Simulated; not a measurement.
Run report: Ti₁₂SbO₂₃ (charge −1), field-gradient calculation (part 1 of 3)

The run: field-gradient calculation of Ti₁₂SbO₂₃ (defect cell, 36 atoms in the cell, total charge −1). Method and program: DFT, r2SCAN, plane-wave PAW, default files, scalar-relativistic, no spin polarisation.

It belongs to a series of runs on one base structure; here: Sb on a O site, charge -1, r2SCAN at the relaxed positions. Figures and captions count atoms from 1; the log counts them from 0 in places.

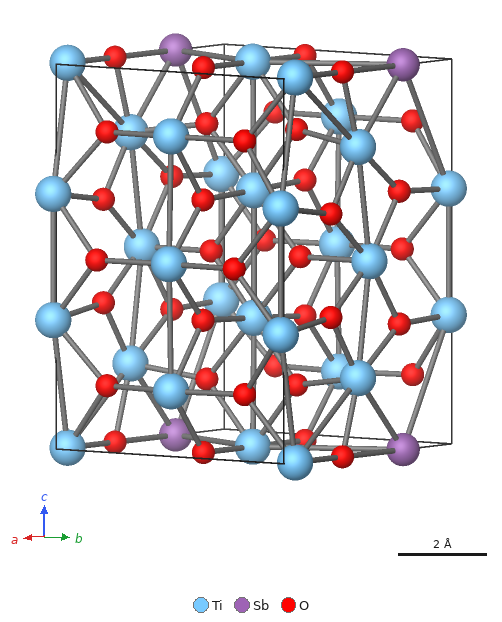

Figure 1. The input geometry (ball-and-stick view of the cell of the calculation, seen at an oblique angle).

## Key numbers

- outcome: converged
- electrons treated: 298
- free energy: −49664.0262 eV
- Fermi energy: 12.214 eV
- pressure: 11.21 GPa
- field gradient V_zz (10²¹ V/m²): Ti −5.45, Ti 1.73, Ti 1.73, Ti 1.62, Ti −1.82, Ti −1.82, Ti −9.55, Ti 4.24 (the first 8 of 36 sites)
- largest force (length of the vector): 0.381 eV/Å
- hardware: 1 thread of Arm Neoverse V1, 24 GiB of memory available, shared host
- wall time: 4.5 min
- peak memory: 1.6 GiB

Warnings of the run: the field gradients leave out spin–orbit coupling.

## Input
```yaml
crystal:
  lattice:
    - [4.5922, 4.5922, 0.0]
    - [-4.5922, 4.5922, 0.0]
    - [0.0, 0.0, 8.8722]
  atoms:
    - { symbol: Ti, position: [-0.0683373388, 0.0, 0.0] }
    - { symbol: Ti, position: [0.0172300808, 0.0, 0.335961624] }
    - { symbol: Ti, position: [0.0172300808, 0.0, 0.664038376] }
    - { symbol: Ti, position: [0.5060798665, 0.5, 0.0] }
    - { symbol: Ti, position: [0.499335161, 0.5, 0.334186387] }
    - { symbol: Ti, position: [0.499335161, 0.5, 0.665813613] }
    - { symbol: Ti, position: [0.5571786561, 0.0, 0.1995618222] }
    - { symbol: Ti, position: [0.4896663897, 0.0, 0.5] }
    - { symbol: Ti, position: [0.5571786561, 0.0, 0.8004381778] }
    - { symbol: Ti, position: [-0.007366885, 0.5, 0.1688873556] }
    - { symbol: Ti, position: [0.0050830095, 0.5, 0.5] }
    - { symbol: Ti, position: [-0.007366885, 0.5, 0.8311126444] }
    - { symbol: Sb, position: [0.2886929974, 0.0, 0.0] }
    - { symbol: O, position: [0.3116941027, 0.0, 0.3274783312] }
    - { symbol: O, position: [0.3116941027, 0.0, 0.6725216688] }
    - { symbol: O, position: [0.8007695935, 0.5, 0.0] }
    - { symbol: O, position: [0.803201967, 0.5, 0.3435645937] }
    - { symbol: O, position: [0.803201967, 0.5, 0.6564354063] }
    - { symbol: O, position: [0.5130203113, 0.3025037608, 0.16812648] }
    - { symbol: O, position: [0.4889444134, 0.3043700651, 0.5] }
    - { symbol: O, position: [0.5130203113, 0.3025037608, 0.83187352] }
    - { symbol: O, position: [-0.0355086755, 0.8024681434, 0.1703401535] }
    - { symbol: O, position: [0.0259628172, 0.8021452468, 0.5] }
    - { symbol: O, position: [-0.0355086755, 0.8024681434, 0.8296598465] }
    - { symbol: O, position: [0.6496790595, 0.0, 0.0] }
    - { symbol: O, position: [0.7188192462, 0.0, 0.3655666301] }
    - { symbol: O, position: [0.7188192462, 0.0, 0.6344333699] }
    - { symbol: O, position: [0.1958580964, 0.5, 0.0] }
    - { symbol: O, position: [0.1962313324, 0.5, 0.3236618299] }
    - { symbol: O, position: [0.1962313324, 0.5, 0.6763381701] }
    - { symbol: O, position: [0.5130203113, 0.6974962392, 0.16812648] }
    - { symbol: O, position: [0.4889444134, 0.6956299349, 0.5] }
    - { symbol: O, position: [0.5130203113, 0.6974962392, 0.83187352] }
    - { symbol: O, position: [-0.0355086755, 0.1975318566, 0.1703401535] }
    - { symbol: O, position: [0.0259628172, 0.1978547532, 0.5] }
    - { symbol: O, position: [-0.0355086755, 0.1975318566, 0.8296598465] }
total_charge: -1
kpoints:
  mp_grid: { grid: [3, 3, 2] }
scf:
  occupations: { method: fermi_dirac, width: 0.01 }
hamiltonian:
  xc: r2scan
  pseudopotentials: { kind: paw }
output:
  forces: true
  stress: true
  populations: true
  efg:
    quadrupole_moments_barn: { Ti: 0.247, Sb: -0.543, O: -0.02558 }
    contact_densities: true
  write_density: true
  write_potential: true
  elf: true
  volumetric_format: npy
```

Run as:
```bash
dft run input.yaml --threads 1 --pin off --max-ram 3072MiB --backend cpu --events-out ev --progress --plain --runs-dir out
```

## Output
```
Sb: output.efg is read without spin–orbit coupling, which moves field gradients at and beside such atoms by some per cent and up to a factor of two; PAW files take it under magnetization.noncollinear and magnetization.spin_orbit
Engine: dft, aarch64-unknown-linux-gnu
Pseudopotentials: kind: paw
Pseudopotential: Ti, paw, valence charge 12, recommended cutoff 500 eV (meta_gga), Ti.paw
Pseudopotential: Sb, paw, valence charge 15, recommended cutoff 500 eV (meta_gga), Sb.paw
Pseudopotential: O, paw, valence charge 6, recommended cutoff 500 eV (meta_gga), O.paw
Functional definition: r2SCAN
  parameter k0 = 0.174
  parameter k1 = 0.065
  parameter a1 = 4.9479
  exchange = r2scan_x(k0 = k0, k1 = k1, a1 = a1)
  correlation = r2scan_c
Crystal: 36 atoms, lattice volume = 374.199 Å³
Basis set: ecut = 500 eV, 9461 PW (Γ), exchange–correlation on 192×192×288 points (64 copies of the dense FFT grid, shifted against one another)
Bands: 185, of which v1, the nominal top of the filled ones, is band 149 counted from 1 (148 counted from 0)
Symmetry: 4 space group operations
Space group: Pmm2 (ITA 25), of the structure as read, at distance tolerance 7.2e-5 Å
k-points: 8 of 18 (time reversal used)
Non-local potential: Ti, projectors of the file, l = 0: 3, l = 1: 2, l = 2: 3, l = 3: 1
Non-local potential: Sb, projectors of the file, l = 0: 2, l = 1: 2, l = 2: 2, l = 3: 2
Non-local potential: O, projectors of the file, l = 0: 2, l = 1: 2, l = 2: 1
PAW form: soft (Blöchl's): semilocal exchange-correlation on the pseudo side does not see the compensation charge
PAW frozen core: Ti, regenerated for the run's functional (the file was generated under x = pbe(κ = 0.804, μ = 0.2195149727645171), c = pbe(β = 0.06672455060314922))
PAW frozen core: Sb, regenerated for the run's functional (the file was generated under x = pbe(κ = 0.804, μ = 0.2195149727645171), c = pbe(β = 0.06672455060314922))
PAW frozen core: O, regenerated for the run's functional (the file was generated under x = pbe(κ = 0.804, μ = 0.2195149727645171), c = pbe(β = 0.06672455060314922))
PAW one-centre angular grid: Ti, 590 points (default); XC on 160 Gauss nodes
PAW one-centre angular grid: Sb, 590 points (default); XC on 160 Gauss nodes
PAW one-centre angular grid: O, 302 points (default); XC on 160 Gauss nodes
Initial density: superposition of atomic densities (neutral atoms scaled as one to the charged cell's electrons: chi_scale 0, normalization atom), corrected by the library's trained network
Initial wavefunctions: pseudopotential atomic-orbital guess
Functional: x = r2scan, c = r2scan; τ floored in thin density (d = 2e-4 eV/Å³)
SCF iter   1: F=—  HF=-49664.594509 eV  |F-HF|=—  |Δ(HF+E_count)|=         —  Δρ=3.71e-2  dr2=1.04e1  dr2_τ=2.40e0  ethr=1.77e-3  ⟨swp⟩=5.9  Hψ=5405  notcnv=0  defer=101
preconditioner: auto → Resta (q_TF=auto, 2.627 Å⁻¹)  ε∞=7.1  [insulator: Δε(μ)=0.162 eV  Ē_g=10.803 eV  σ=0.010 eV  W_gap=1.00  n_scr=122 (ndim 8)  ℏωp=26.6 eV  f_vac=0.014  D(μ)=0.01/eV (n_scr^D=0)  ε∞_Penn≈7.1]
SCF iter   2: F=—  HF=-49664.178777 eV  |F-HF|=—  |Δ(HF+E_count)|=   4.16e-1  Δρ=2.19e-2  dr2=2.40e0  dr2_τ=3.46e-1  ethr=1.77e-3  ⟨swp⟩=2.1  Hψ=2772  notcnv=0  defer=234
preconditioner: auto → LDOS  [metal: Δε(μ)=0.019 eV  Ē_g=10.210 eV  σ=0.010 eV  W_gap=0.43  n_scr=122 (ndim 8)  ℏωp=26.6 eV  f_vac=0.015  D(μ)=19.04/eV (n_scr^D=180)  β→1.0]
SCF iter   3: F=—  HF=-49664.058205 eV  |F-HF|=—  |Δ(HF+E_count)|=   1.21e-1  Δρ=7.58e-3  dr2=4.07e-1  dr2_τ=1.32e-2  ethr=8.05e-4  ⟨swp⟩=3.2  Hψ=1896  notcnv=0  defer=234
SCF iter   4: F=—  HF=-49664.028681 eV  |F-HF|=—  |Δ(HF+E_count)|=   2.95e-2  Δρ=2.90e-3  dr2=3.23e-2  dr2_τ=5.15e-3  ethr=1.36e-4  ⟨swp⟩=2.9  Hψ=1834  notcnv=0  defer=226
SCF iter   5: F=—  HF=-49664.026370 eV  |F-HF|=—  |Δ(HF+E_count)|=   2.31e-3  Δρ=1.31e-3  dr2=9.08e-3  dr2_τ=7.18e-4  ethr=1.08e-5  ⟨swp⟩=2.1  Hψ=2173  notcnv=0  defer=227
SCF iter   6: F=—  HF=-49664.025666 eV  |F-HF|=—  |Δ(HF+E_count)|=   7.04e-4  Δρ=5.46e-4  dr2=1.95e-3  dr2_τ=6.32e-5  ethr=3.05e-6  ⟨swp⟩=2.0  Hψ=1901  notcnv=0  defer=227
SCF iter   7: F=—  HF=-49664.025666 eV  |F-HF|=—  |Δ(HF+E_count)|=   1.80e-7  Δρ=2.81e-4  dr2=4.29e-4  dr2_τ=2.60e-5  ethr=6.53e-7  ⟨swp⟩=2.0  Hψ=1830  notcnv=0  defer=227
SCF iter   8: F=—  HF=-49664.025628 eV  |F-HF|=—  |Δ(HF+E_count)|=   3.89e-5  Δρ=1.51e-4  dr2=1.22e-4  dr2_τ=4.56e-6  ethr=1.44e-7  ⟨swp⟩=2.0  Hψ=1904  notcnv=0  defer=227
SCF iter   9: F=—  HF=-49664.025629 eV  |F-HF|=—  |Δ(HF+E_count)|=   1.62e-6  Δρ=9.86e-5  dr2=6.37e-5  dr2_τ=1.96e-6  ethr=4.11e-8  ⟨swp⟩=2.0  Hψ=1846  notcnv=0  defer=227
SCF iter  10: F=—  HF=-49664.026232 eV  |F-HF|=—  |Δ(HF+E_count)|=   6.03e-4  Δρ=4.81e-5  dr2=1.02e-5  dr2_τ=5.47e-7  ethr=2.14e-8  ⟨swp⟩=2.0  Hψ=1873  notcnv=0  defer=227
SCF iter  11: F=—  HF=-49664.026232 eV  |F-HF|=—  |Δ(HF+E_count)|=   8.35e-8  Δρ=2.52e-5  dr2=3.12e-6  dr2_τ=1.77e-7  ethr=3.41e-9  ⟨swp⟩=2.0  Hψ=1930  notcnv=0  defer=227
SCF iter  12: F=—  HF=-49664.026232 eV  |F-HF|=—  |Δ(HF+E_count)|=   5.05e-8  Δρ=1.23e-5  dr2=6.48e-7  dr2_τ=2.85e-8  ethr=1.05e-9  ⟨swp⟩=2.0  Hψ=1855  notcnv=0  defer=227
SCF iter  13: F=—  HF=-49664.026232 eV  |F-HF|=—  |Δ(HF+E_count)|=   7.55e-8  Δρ=6.45e-6  dr2=1.87e-7  dr2_τ=1.43e-8  ethr=2.17e-10  ⟨swp⟩=2.0  Hψ=1903  notcnv=0  defer=227
SCF iter  14: F=-49664.026232 eV  HF=-49664.026232 eV  |F-HF|=4.02e-8  |Δ(HF+E_count)|=   1.49e-8  Δρ=2.98e-6  dr2=4.79e-8  dr2_τ=1.81e-9  ethr=3.36e-11  ⟨swp⟩=14.6  Hψ=9878  notcnv=0
SCF 1 converged in 14 iterations: F = -49664.026232 eV  dr2 = 4.79e-8
  greatest PAW one-centre occupation: 1.003 electrons in one spin orbital (limit 2), on the Ti atom at site 0 (counted from 0), in its partial waves of l = 1
```

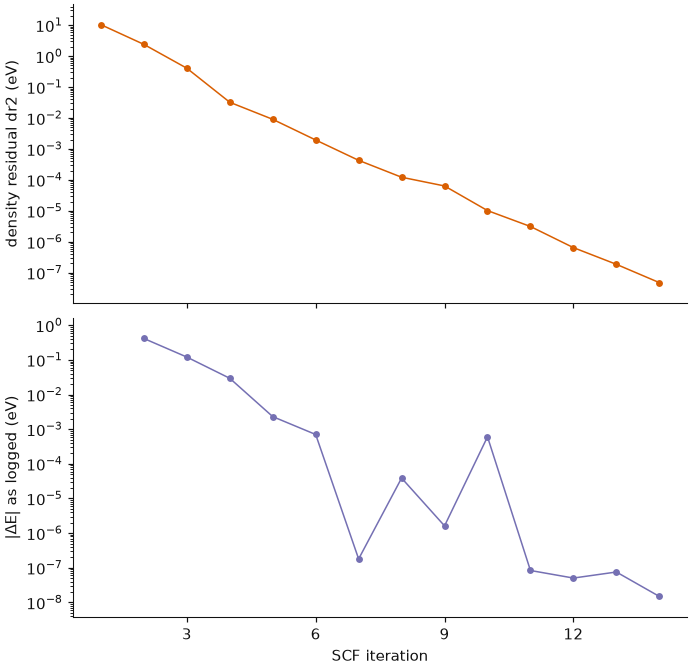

Figure 2. Convergence of the self-consistent field: density residual dr2 and size of the energy change against the SCF iteration. The residual falls at every step.

```
SCF converged after 14 iterations
Free energy (F): -49664.026232 eV
Harris-Foulkes:  -49664.026232 eV  (|F-HF|=4.02e-8)
Internal energy: -49664.022566 eV  (E = F + TS)
E sigma→0 (E₀):  -49664.024399 eV
Entropy (-TS):   -0.003666 eV (-0.102 meV/atom)
Fermi energy:    12.214076 eV
--- Per-component energies (eV) ---
  E_band       = -2482.862512
  E_kinetic    = 7603.865835
  E_local      = -19080.695067  (includes V_loc(G=0)·N_el)
  E_nonlocal   = 1491.547941
  E_hartree    = 7446.522850
  E_xc         = -2970.416127
  E_vxc        = -4183.242018  (∫ρ·V_xc dr)
  E_paw        = -20942.877406  (= ΣΔE_a)
  E_vpaw       = -3481.837017  (= ΣTr[D̂ρ^β])
  E_aug_tail   = 0.025692  (compensation charges beyond the density's cutoff)
  E_vtau       = 274.429248  (kinetic-family band-sum trace: ∫τ·v_τ [+ j·A + Jᵃ·Aᵃ] dr)
  E_ewald      = -23208.726196
  E_core_change = -3.270090  (= ΣΔE_core)
  E_smearing   = -0.003666  (= −TS)
  E_closure    = 0.000000  (closes the sum)
  E_deformation_potential = -19.839254  (in the stress; not in F)
  Σ components = -49664.026232   (vs F -49664.026232, Δ=0.00e0)
--- Forces (eV/Å), atoms counted from 1 ---
  atom   1  Ti     0.19935682     0.19935682     0.00000000
  atom   2  Ti    -0.00537614    -0.00537614    -0.02975909
  atom   3  Ti    -0.00537614    -0.00537614     0.02975909
  atom   4  Ti    -0.00108637    -0.00108637     0.00000000
  atom   5  Ti    -0.00136348    -0.00136348    -0.09356630
  atom   6  Ti    -0.00136348    -0.00136348     0.09356630
  atom   7  Ti    -0.11165656    -0.11165656    -0.34719998
  atom   8  Ti     0.05454666     0.05454666     0.00000000
  atom   9  Ti    -0.11165656    -0.11165656     0.34719998
  atom  10  Ti    -0.00403826    -0.00403826    -0.00952883
  atom  11  Ti    -0.04393662    -0.04393662     0.00000000
  atom  12  Ti    -0.00403826    -0.00403826     0.00952883
  atom  13  Sb     0.03136579     0.03136579     0.00000000
  atom  14  O      0.03355925     0.03355925     0.24772190
  atom  15  O      0.03355925     0.03355925    -0.24772190
  atom  16  O      0.02632504     0.02632504     0.00000000
  atom  17  O      0.06054351     0.06054351    -0.00898513
  atom  18  O      0.06054351     0.06054351     0.00898513
  atom  19  O     -0.07012783     0.18267385     0.10910877
  atom  20  O     -0.01436803     0.02378686     0.00000000
  atom  21  O     -0.07012783     0.18267385    -0.10910877
  atom  22  O     -0.08531891     0.01030400     0.09988158
  atom  23  O     -0.05515458     0.03658962     0.00000000
  atom  24  O     -0.08531891     0.01030400    -0.09988158
  atom  25  O      0.09701233     0.09701233     0.00000000
  atom  26  O     -0.10585989    -0.10585989    -0.04020025
  atom  27  O     -0.10585989    -0.10585989     0.04020025
  atom  28  O     -0.06962333    -0.06962333     0.00000000
  atom  29  O     -0.04575307    -0.04575307     0.02523353
  atom  30  O     -0.04575307    -0.04575307    -0.02523353
  atom  31  O      0.18267385    -0.07012783     0.10910877
  atom  32  O      0.02378686    -0.01436803     0.00000000
  atom  33  O      0.18267385    -0.07012783    -0.10910877
  atom  34  O      0.01030400    -0.08531891     0.09988158
  atom  35  O      0.03658962    -0.05515458     0.00000000
  atom  36  O      0.01030400    -0.08531891    -0.09988158
  max |Σ_I F_I| component: 1.29e-5 eV/Å
--- Stress (GPa, compression-positive) ---
        9.296324       7.881387       0.000000
        7.881387       9.296324       0.000000
        0.000000       0.000000      15.037898
  P = ⅓ Tr σ = 11.2102 GPa (112.102 kbar)
```
